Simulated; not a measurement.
# BiP (model structure) sheet: optical absorption

A sheet has no bulk dielectric constant, so the results for BiP (model structure) are given per area. The cell was made here by substitution or stacking, whether or not such a phase is known.

Method: DFT, PBE, plane-wave PAW, default files, scalar-relativistic, independent-particle optical response without local fields.

### 1. Set-up

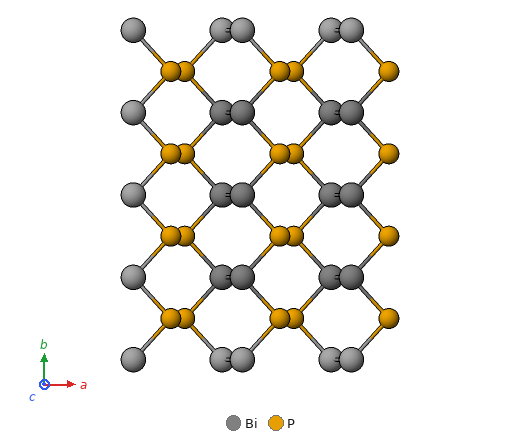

The cell as given, from above (bismuth grey, phosphorus orange). 2×3×1 cells are drawn. Some periodic images of atoms are drawn too.

The cell holds 4 atoms: 2 Bi and 2 P. Cell: a = 5.189 Å, b = 3.919 Å, c = 29.123 Å, α = 90.0°, β = 90.0°, γ = 90.0°. All As replaced by Bi in a single layer of AsP. Vacuum lies along c. The height across the vacuum is the one that the program set for its solve, not the one typed.

### 2. Relaxation

The structure was built or cut out here, so it is relaxed before any spectrum is computed.

This step: DFT, PBE, plane-wave PAW, default files, scalar-relativistic, relaxation.

File input.yaml:

```yaml
crystal:
  lattice:
    - [5.18853822, 0.0, 0.0]
    - [0.0, 3.91906628, 0.0]
    - [0.0, 0.0, 18.38614449]
  atoms:
    - { symbol: Bi, position: [0.65624906, 0.5, 0.57238365] }
    - { symbol: Bi, position: [0.47109354, 0.5, 0.42761635] }
    - { symbol: P, position: [0.0, 0.0, 0.56487584] }
    - { symbol: P, position: [0.12734261, 0.0, 0.43512416] }
  periodic: [true, true, false]
kpoints:
  mp_grid: { grid: [5, 7, 1] }
scf:
  occupations: { method: fermi_dirac, width: 0.05 }
hamiltonian:
  xc: pbe
  pseudopotentials: { kind: paw }
output:
  forces: true
  stress: true
relax:
  f_tol: 0.02
  max_steps: 50
  cell: {}
```

On the command line:

```bash
dft run input.yaml --threads 4 --pin off --max-ram 8192MiB --backend cpu --events-out ev --progress --plain --runs-dir out
```

Numbers of over 12 decimals in the logs are rounded to 6 here.

The log of the run:

```text
Warning: crystal.periodic: the lattice vector that does not repeat stood 0.000° off the slab's normal, 18.386 Å along it as the deck builds it. The run solves the slab on a vector along the normal, 29.123 Å long, with every atom where it was (on the deck's vector they left 15.72 Å outside them, and the widest stretch free of ions among them is 2.39 Å). A fractional position that the run reports is one of the run's ce [...]
crystal.periodic: the lattice vector that does not repeat stood 0.000° off the slab's normal, 18.386 Å along it as the deck builds it. The run solves the slab on a vector along the normal, 29.123 Å long, with every atom where it was (on the deck's vector they left 15.72 Å outside them, and the widest stretch free of ions among them is 2.39 Å). A fractional position that the run reports is one of the run's cell, which [...]
Engine: dft, x86_64-unknown-linux-gnu
Pseudopotentials: kind: paw
Pseudopotential: Bi, paw, valence charge 15, recommended cutoff 420 eV (normal), Bi.paw
Pseudopotential: P, paw, valence charge 5, recommended cutoff 420 eV (normal), P.paw
Functional definition: PBE
  parameter kappa = 0.804
  parameter beta = 0.066725
  exchange = pbe_x(kappa = kappa, mu = beta*pi^2/3)
  correlation = pbe_c(beta = beta)
Crystal: 4 atoms, lattice volume = 592.202 Å³
Basis set: ecut = 420 eV, 11593 PW (Γ), exchange–correlation on 72×54×400 points (8 copies of the dense FFT grid, shifted against one another)
Bands: 24, of which v1, the nominal top of the filled ones, is band 20 counted from 1 (19 counted from 0)
Symmetry: 4 space group operations
Space group: P2/m (ITA 10), of the structure as read, at distance tolerance 8.4e-5 Å
k-points: 12 of 35
Non-local potential: Bi, projectors of the file, l = 0: 2, l = 1: 2, l = 2: 2, l = 3: 2
Non-local potential: P, projectors of the file, l = 0: 2, l = 1: 2, l = 2: 2
PAW form: soft (Blöchl's): semilocal exchange-correlation on the pseudo side does not see the compensation charge
PAW one-centre angular grid: Bi, 590 points (default); XC on 64 Gauss nodes
PAW one-centre angular grid: P, 110 points (default); XC on 64 Gauss nodes
Initial density: superposition of atomic densities (neutral atoms: chi_scale 0, normalization atom), corrected by the library's trained network
Initial wavefunctions: pseudopotential atomic-orbital guess
Functional: x = pbe(κ = 0.804, μ = 0.219515), c = pbe(β = 0.066725)
SCF iter   1: F=—  HF=-26303.376742 eV  |F-HF|=—  |Δ(HF+E_count)|=         —  Δρ=9.34e-4  dr2=8.37e-3  ethr=1.77e-3  ⟨swp⟩=12.2  Hψ=2088  notcnv=0
preconditioner: auto → Resta (q_TF=auto, 1.741 Å⁻¹)  ε∞=1.8  [insulator: Δε(μ)=0.821 eV  Ē_g=7.603 eV  σ=0.050 eV  W_gap=1.00  n_scr=52 (ndim 8)  ℏωp=6.8 eV  f_vac=0.756  D(μ)=0.00/eV (n_scr^D=0)  ε∞_Penn≈1.8  vacuum switching on, ρ_ref=4.2e-3 e/Å³]
SCF iter   2: F=—  HF=-26303.376808 eV  |F-HF|=—  |Δ(HF+E_count)|=   6.57e-5  Δρ=3.97e-4  dr2=1.13e-3  ethr=2.09e-5  ⟨swp⟩=3.4  Hψ=812  notcnv=0
SCF iter   3: F=—  HF=-26303.376992 eV  |F-HF|=—  |Δ(HF+E_count)|=   1.85e-4  Δρ=2.04e-4  dr2=2.36e-4  ethr=2.84e-6  ⟨swp⟩=3.5  Hψ=605  notcnv=0
SCF iter   4: F=—  HF=-26303.377143 eV  |F-HF|=—  |Δ(HF+E_count)|=   1.51e-4  Δρ=6.93e-5  dr2=3.07e-5  ethr=5.90e-7  ⟨swp⟩=2.2  Hψ=385  notcnv=0
SCF iter   5: F=—  HF=-26303.377031 eV  |F-HF|=—  |Δ(HF+E_count)|=   1.12e-4  Δρ=1.61e-5  dr2=1.43e-6  ethr=7.67e-8  ⟨swp⟩=3.8  Hψ=646  notcnv=0
SCF iter   6: F=-26303.377032 eV  HF=-26303.377032 eV  |F-HF|=1.04e-7  |Δ(HF+E_count)|=   1.31e-6  Δρ=3.44e-6  dr2=6.85e-8  ethr=2.50e-10  ⟨swp⟩=5.8  Hψ=1865  notcnv=0
SCF 1 converged in 6 iterations: F = -26303.377032 eV  dr2 = 6.85e-8
  greatest PAW one-centre occupation: 0.987 electrons in one spin orbital (limit 2), on the Bi atom at site 1 (counted from 0), in its partial waves of l = 2
relax step   1: F+E_penalty+E_count = -26303.37703249 eV  Δ(F+E_penalty+E_count) = +0.000e0 eV  max|allowed force component| = 1.712e0 eV/Å  Δτ_max = 0.0000 Å  P = +0.480 N/m  Ω = 592.202 Å³  fix = [c, alpha, beta]  reactions: c +0.000 N/m; beta +0.000 N/m/rad  (6 SCF iters, dr2 threshold 1.00e-7 eV, accepted)
Crystal: 4 atoms, lattice volume = 592.476 Å³
Basis set: ecut = 420 eV, 11617 PW (Γ), exchange–correlation on 72×54×400 points (8 copies of the dense FFT grid, shifted against one another)
Initial density: handed on by an earlier stage of this run
Initial wavefunctions: those handed on with the density
iter 1 solved again at ethr=3.73e-4 eV; its pass at ethr=3.10e-3 eV (dr2=1.49e-1 eV) is discarded
SCF iter   1: F=—  HF=-26303.703736 eV  |F-HF|=—  |Δ(HF+E_count)|=         —  Δρ=3.61e-3  dr2=1.49e-1  ethr=3.73e-4  ⟨swp⟩=2.1  Hψ=2511  notcnv=0
preconditioner: auto → Resta (q_TF=auto, 1.741 Å⁻¹)  ε∞=1.8  [insulator: Δε(μ)=0.661 eV  Ē_g=7.420 eV  σ=0.050 eV  W_gap=1.00  n_scr=52 (ndim 8)  ℏωp=6.8 eV  f_vac=0.746  D(μ)=0.00/eV (n_scr^D=0)  ε∞_Penn≈1.8  vacuum switching on, ρ_ref=4.0e-3 e/Å³]
SCF iter   2: F=—  HF=-26303.677930 eV  |F-HF|=—  |Δ(HF+E_count)|=   2.58e-2  Δρ=1.94e-3  dr2=2.80e-2  ethr=3.73e-4  ⟨swp⟩=4.4  Hψ=664  notcnv=0
SCF iter   3: F=—  HF=-26303.674355 eV  |F-HF|=—  |Δ(HF+E_count)|=   3.57e-3  Δρ=1.06e-3  dr2=4.21e-3  ethr=7.00e-5  ⟨swp⟩=2.6  Hψ=449  notcnv=0
SCF iter   4: F=—  HF=-26303.674913 eV  |F-HF|=—  |Δ(HF+E_count)|=   5.59e-4  Δρ=2.27e-4  dr2=3.04e-4  ethr=1.05e-5  ⟨swp⟩=3.2  Hψ=488  notcnv=0
SCF iter   5: F=—  HF=-26303.674815 eV  |F-HF|=—  |Δ(HF+E_count)|=   9.86e-5  Δρ=4.20e-5  dr2=1.21e-5  ethr=7.60e-7  ⟨swp⟩=3.0  Hψ=600  notcnv=0
SCF iter   6: F=—  HF=-26303.674821 eV  |F-HF|=—  |Δ(HF+E_count)|=   6.09e-6  Δρ=1.20e-5  dr2=1.62e-6  ethr=3.02e-8  ⟨swp⟩=3.3  Hψ=643  notcnv=0
SCF iter   7: F=-26303.674821 eV  HF=-26303.674821 eV  |F-HF|=7.40e-9  |Δ(HF+E_count)|=   2.94e-7  Δρ=3.06e-6  dr2=8.06e-8  ethr=1.00e-9  ⟨swp⟩=7.2  Hψ=1509  notcnv=0
SCF 2 converged in 7 iterations: F = -26303.674821 eV  dr2 = 8.06e-8
  greatest PAW one-centre occupation: 0.988 electrons in one spin orbital (limit 2), on the Bi atom at site 1 (counted from 0), in its partial waves of l = 2
relax step   2: F+E_penalty+E_count = -26303.67482105 eV  Δ(F+E_penalty+E_count) = -2.978e-1 eV  max|allowed force component| = 7.648e-1 eV/Å  Δτ_max = 0.1950 Å  P = -1.201 N/m  Ω = 592.476 Å³  energy of the carried Pulay correction = -8.720e-6 eV  fix = [c, alpha, beta]  reactions: c -0.000 N/m; beta -0.000 N/m/rad  (7 SCF iters, dr2 threshold 4.00e-7 eV, accepted)
Crystal: 4 atoms, lattice volume = 586.329 Å³
Basis set: ecut = 420 eV, 11521 PW (Γ), exchange–correlation on 72×54×400 points (8 copies of the dense FFT grid, shifted against one another)
[...]
SCF 3 converged in 7 iterations: F = -26303.633610 eV  dr2 = 4.59e-8
relax step   3: F+E_penalty+E_count = -26303.63361018 eV  Δ(F+E_penalty+E_count) = +4.121e-2 eV  max|allowed force component| = 2.591e0 eV/Å  Δτ_max = 0.1985 Å  P = -0.454 N/m  Ω = 586.329 Å³  energy of the carried Pulay correction = +1.882e-4 eV  fix = [c, alpha, beta]  (7 SCF iters, dr2 threshold 4.00e-7 eV, rejected (line search))
[... from here on, the SCF cycles and remarks between the steps are left out ...]
relax step   4: F+E_penalty+E_count = -26303.82983939 eV  Δ(F+E_penalty+E_count) = -1.550e-1 eV  max|allowed force component| = 4.784e-1 eV/Å  Δτ_max = 0.0967 Å  P = -0.554 N/m  Ω = 585.174 Å³  energy of the carried Pulay correction = +2.254e-4 eV  fix = [c, alpha, beta]  reactions: c -0.000 N/m; beta -0.000 N/m/rad  (10 SCF iters, accepted)
relax step   5: F+E_penalty+E_count = -26303.87731085 eV  Δ(F+E_penalty+E_count) = -4.747e-2 eV  max|allowed force component| = 1.139e-1 eV/Å  Δτ_max = 0.0284 Å  P = -0.358 N/m  Ω = 572.989 Å³  energy of the carried Pulay correction = +6.227e-4 eV  fix = [c, alpha, beta]  reactions: c -0.000 N/m; beta -0.000 N/m/rad  (6 SCF iters, dr2 threshold 4.00e-7 eV, accepted)
relax step   6: F+E_penalty+E_count = -26303.91223489 eV  Δ(F+E_penalty+E_count) = -3.492e-2 eV  max|allowed force component| = 2.756e-1 eV/Å  Δτ_max = 0.0408 Å  P = -0.089 N/m  Ω = 554.077 Å³  energy of the carried Pulay correction = +1.256e-3 eV  fix = [c, alpha, beta]  reactions: c -0.000 N/m; beta -0.000 N/m/rad  (6 SCF iters, dr2 threshold 4.00e-7 eV, accepted)
relax step   7: F+E_penalty+E_count = -26303.94044414 eV  Δ(F+E_penalty+E_count) = -2.821e-2 eV  max|allowed force component| = 5.118e-2 eV/Å  Δτ_max = 0.0402 Å  P = -0.229 N/m  Ω = 541.683 Å³  energy of the carried Pulay correction = +1.683e-3 eV  fix = [c, alpha, beta]  reactions: c -0.000 N/m; beta -0.000 N/m/rad  (6 SCF iters, dr2 threshold 4.00e-7 eV, accepted)
relax step   8: F+E_penalty+E_count = -26303.94871422 eV  Δ(F+E_penalty+E_count) = -8.270e-3 eV  max|allowed force component| = 5.615e-2 eV/Å  Δτ_max = 0.0671 Å  P = +0.242 N/m  Ω = 518.113 Å³  energy of the carried Pulay correction = +2.520e-3 eV  fix = [c, alpha, beta]  reactions: c +0.000 N/m; beta +0.000 N/m/rad  (6 SCF iters, dr2 threshold 1.64e-7 eV, accepted)
relax step   9: F+E_penalty+E_count = -26303.95114027 eV  Δ(F+E_penalty+E_count) = -2.426e-3 eV  max|allowed force component| = 6.670e-2 eV/Å  Δτ_max = 0.0102 Å  P = -0.104 N/m  Ω = 522.234 Å³  energy of the carried Pulay correction = +2.371e-3 eV  fix = [c, alpha, beta]  reactions: c -0.000 N/m; beta -0.000 N/m/rad  (5 SCF iters, dr2 threshold 2.77e-7 eV, accepted)
relax step  10: F+E_penalty+E_count = -26303.94363023 eV  Δ(F+E_penalty+E_count) = +7.510e-3 eV  max|allowed force component| = 1.687e-1 eV/Å  Δτ_max = 0.0554 Å  P = +0.238 N/m  Ω = 531.460 Å³  energy of the carried Pulay correction = +2.042e-3 eV  fix = [c, alpha, beta]  (6 SCF iters, dr2 threshold 2.78e-7 eV, rejected (line search))
relax step  11: F+E_penalty+E_count = -26303.95188926 eV  Δ(F+E_penalty+E_count) = -7.490e-4 eV  max|allowed force component| = 3.259e-3 eV/Å  Δτ_max = 0.0098 Å  P = +0.011 N/m  Ω = 523.379 Å³  energy of the carried Pulay correction = +2.330e-3 eV  fix = [c, alpha, beta]  reactions: c +0.000 N/m; beta +0.000 N/m/rad  (9 SCF iters, accepted)
Basis set: ecut = 420 eV, 10223 PW (Γ), exchange–correlation on 60×54×400 points (8 copies of the dense FFT grid, shifted against one another)
Initial wavefunctions: pseudopotential atomic-orbital guess (no wavefunctions were taken with the density)
iter 1 solved again at ethr=1.61e-7 eV; its pass at ethr=3.10e-3 eV (dr2=6.45e-5 eV) is discarded
SCF iter   1: F=—  HF=-26303.949623 eV  |F-HF|=—  |Δ(HF+E_count)|=         —  Δρ=7.23e-5  dr2=2.85e-6  ethr=1.61e-7  ⟨swp⟩=6.7  Hψ=3480  notcnv=0
preconditioner: auto → LDOS  [metal: Δε(μ)=0.105 eV  Ē_g=7.696 eV  σ=0.050 eV  W_gap=0.47  n_scr=52 (ndim 8)  ℏωp=7.3 eV  f_vac=0.747  D(μ)=0.65/eV (n_scr^D=4)  β→1.0]
SCF iter   2: F=—  HF=-26303.950560 eV  |F-HF|=—  |Δ(HF+E_count)|=   9.37e-4  Δρ=1.03e-5  dr2=3.62e-7  ethr=7.13e-9  ⟨swp⟩=3.3  Hψ=651  notcnv=0
SCF iter   3: F=—  HF=-26303.950558 eV  |F-HF|=—  |Δ(HF+E_count)|=   2.13e-6  Δρ=3.44e-6  dr2=7.72e-8  ethr=9.05e-10  ⟨swp⟩=3.0  Hψ=648  notcnv=0
SCF iter   4: F=—  HF=-26303.950559 eV  |F-HF|=—  |Δ(HF+E_count)|=   1.73e-6  Δρ=8.34e-7  dr2=6.46e-9  ethr=1.93e-10  ⟨swp⟩=2.8  Hψ=628  notcnv=0
SCF iter   5: F=—  HF=-26303.950559 eV  |F-HF|=—  |Δ(HF+E_count)|=   1.60e-7  Δρ=1.84e-7  dr2=1.76e-10  ethr=1.62e-11  ⟨swp⟩=3.5  Hψ=641  notcnv=0
SCF iter   6: F=-26303.950559 eV  HF=-26303.950559 eV  |F-HF|=7.34e-9  |Δ(HF+E_count)|=   5.17e-8  Δρ=5.77e-8  dr2=2.39e-11  ethr=1.00e-12  ⟨swp⟩=11.2  Hψ=2285  notcnv=0
SCF 12 converged in 6 iterations: F = -26303.950559 eV  dr2 = 2.39e-11
relax step  12: F+E_penalty+E_count = -26303.95055947 eV  Δ(F+E_penalty+E_count) = +1.330e-3 eV  max|allowed force component| = 3.264e-3 eV/Å  Δτ_max = 0.0000 Å  P = +0.006 N/m  Ω = 523.379 Å³  fix = [c, alpha, beta]  reactions: c +0.000 N/m; beta +0.000 N/m/rad  stress off target by 8.75e-3 N/m on what of the cell is left free  SCF on the basis re-selected at this cell (its energy is not comparable with the rows above)  (6 SCF iters)
basis re-selected at this cell: Δ(F+E_penalty+E_count) = +1.330e-3 eV, ΔP = -0.005 N/m vs the last step (what re-selecting the basis moved, of the pressure what is left beyond the Pulay correction that the steps carried, after the strain that the cell walked since its last selection, with what the two solves' SCF thresholds leave and, on support functions, any second-order correction that the steps lacked; it is no measure of the basis error at this ecutwfc). The dense FFT grid was sized anew with the basis: this SCF ran on 30×27×200 points, the steps before it on 36×27×200, so part of this shift can come from that change (see relax.cell in the input reference). [rest of the remark cut]
SCF converged after 6 iterations
Free energy (F): -26303.950559 eV
Harris-Foulkes:  -26303.950559 eV  (|F-HF|=7.34e-9)
Internal energy: -26303.945324 eV  (E = F + TS)
E sigma→0 (E₀):  -26303.947942 eV
Entropy (-TS):   -0.005236 eV (-1.309 meV/atom)
Fermi energy:    -3.638211 eV
--- Per-component energies (eV) ---
  E_band       = -725.069513
  E_kinetic    = 741.734165
  E_local      = -48050.002525  (includes V_loc(G=0)·N_el)
  E_nonlocal   = 1187.949188
  E_hartree    = 23194.988093
  E_xc         = -423.386425
  E_vxc        = -407.031836  (∫ρ·V_xc dr)
  E_paw        = -22465.323262  (= ΣΔE_a)
  E_vpaw       = -587.693299  (= ΣTr[D̂ρ^β])
  E_aug_tail   = -0.000860  (compensation charges beyond the density's cutoff)
  E_ewald      = 19510.096302
  E_smearing   = -0.005236  (= −TS)
  E_closure    = 0.000000  (closes the sum)
  Σ components = -26303.950559   (vs F -26303.950559, Δ=0.00e0)
--- Forces (eV/Å), atoms counted from 1 ---
  atom   1  Bi    -0.00068300     0.00000000    -0.00030282
  atom   2  Bi     0.00068300     0.00000000     0.00030282
  atom   3  P      0.00261660     0.00000000     0.00326413
  atom   4  P     -0.00261660     0.00000000    -0.00326413
  max |Σ_I F_I| component: 4.34e-19 eV/Å
--- 2D stress c σ (N/m, compression-positive) ---
        0.008745      -0.000000      -0.000000
       -0.000000       0.003509       0.000000
       -0.000000       0.000000       0.000000
  P = ½ c Tr σ = 0.0061 N/m
--- Relaxed structure (11 steps of the walk, 9 accepted, 1 SCFs on fresh bases) ---
  F+E_penalty+E_count = -26303.95055947 eV   max|allowed force component| = 3.264e-3 eV/Å   (the final SCF, on the basis selected at the relaxed cell)
  cell:  # Å, volume = 523.3788 Å³
    - [4.479755, 0, 0]
    - [0, 4.011617, 0]
    - [0, 0, 29.123425]
  atoms:
    - { symbol: Bi, position: [0.641896, 0.5, 0.367622] }
    - { symbol: Bi, position: [0.485446, 0.5, 0.263696] }
    - { symbol: P, position: [0.041859, 0, 0.353215] }
    - { symbol: P, position: [0.085484, 0, 0.278103] }
```

Run time: 32 s. Hardware: 4 threads of Intel Xeon Platinum 8488C (Sapphire Rapids), shared host; peak memory 0.95 GiB; 1.9 min of CPU time.

With the open boundary the program solves in a cell lengthened to 29.1 Å along the normal; volumes below are of that cell.

Step by step:

| step | energy less that of the first step (eV) | largest force component (eV/Å) | volume (Å³) |
| --- | --- | --- | --- |
| 1 | 0.0000 | 1.7118 | 592.20 |
| 2 | -0.2978 | 0.7648 | 592.48 |
| 3 | -0.2566 | 2.5908 | 586.33 |
| 4 | -0.4528 | 0.4784 | 585.17 |
| 5 | -0.5003 | 0.1139 | 572.99 |
| 6 | -0.5352 | 0.2756 | 554.08 |
| 7 | -0.5634 | 0.0512 | 541.68 |
| 8 | -0.5717 | 0.0561 | 518.11 |
| 9 | -0.5741 | 0.0667 | 522.23 |
| 10 | -0.5666 | 0.1687 | 531.46 |
| 11 | -0.5749 | 0.0033 | 523.38 |
| 12* | -0.5735 | 0.0033 | 523.38 |

Relaxation steps marked * repeat the geometry before them on a plane-wave basis chosen anew for their cell, so energy and pressure can jump there. Relaxation steps 3, 10 were tried and not accepted.

The run keeps the 4 symmetry operations that it works with, so distortions that break them were not tested.

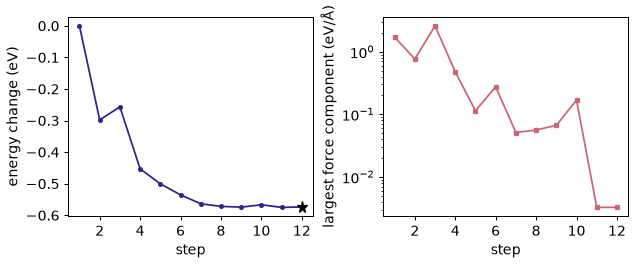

Energy and largest force along the relaxation. Stars mark steps on a basis chosen anew.

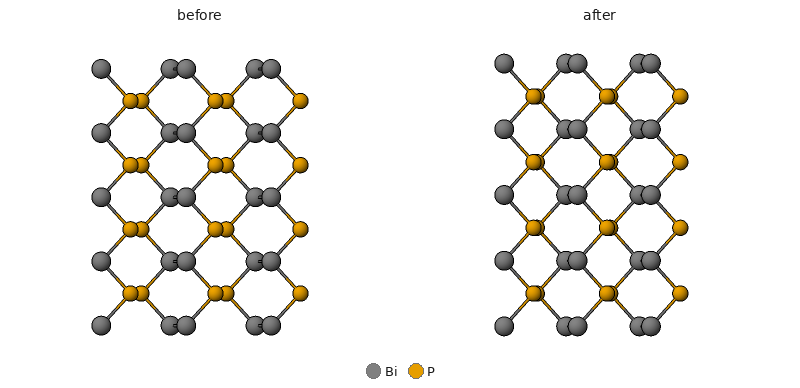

The structure before and after the relaxation, drawn at the same scale.

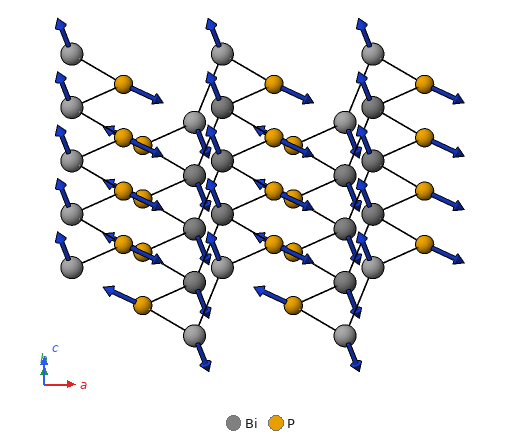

Displacements in the relaxation, exaggerated, measured against the changing cell; the longest in the cell stands for 0.21 Å. 2×3×1 cells are drawn. Some periodic images of atoms are drawn too.

| cell as run | before | after | change |
| --- | --- | --- | --- |
| a (Å) | 5.189 | 4.480 | -13.7 % |
| b (Å) | 3.919 | 4.012 | +2.4 % |

The atoms that moved most (Å, along periodic axes as changes of fractional coordinates times the final cell, across vacuum about the mean position):

| atom | dx | dy | dz | length |
| --- | --- | --- | --- | --- |
| P3 | 0.188 | 0.000 | -0.099 | 0.212 |
| P4 | -0.188 | 0.000 | 0.099 | 0.212 |
| Bi1 | -0.064 | 0.000 | 0.182 | 0.193 |
| Bi2 | 0.064 | 0.000 | -0.182 | 0.193 |

The relaxed structure:

```xyz
4
Lattice="4.4798 0.0000 0.0000 0.0000 4.0116 0.0000 0.0000 0.0000 29.1234" Properties=species:S:1:pos:R:3
Bi    2.8755    2.0058   10.7064
Bi    2.1747    2.0058    7.6797
P     0.1875    0.0000   10.2868
P     0.3829    0.0000    8.0993
```

The relaxation ends with a largest force component of 0.0033 eV/Å.

[end of part 1 of 2]

[Logs are printed without paths, hosts, clocks, repeated set-up lines and the standing remarks that a program may print on its own settings, such as how far it seeks lower states.]

[Hosts, paths, dates, database ids (printed as entryN), source tags and the programs' standing remarks are cut or masked in the printed files.]
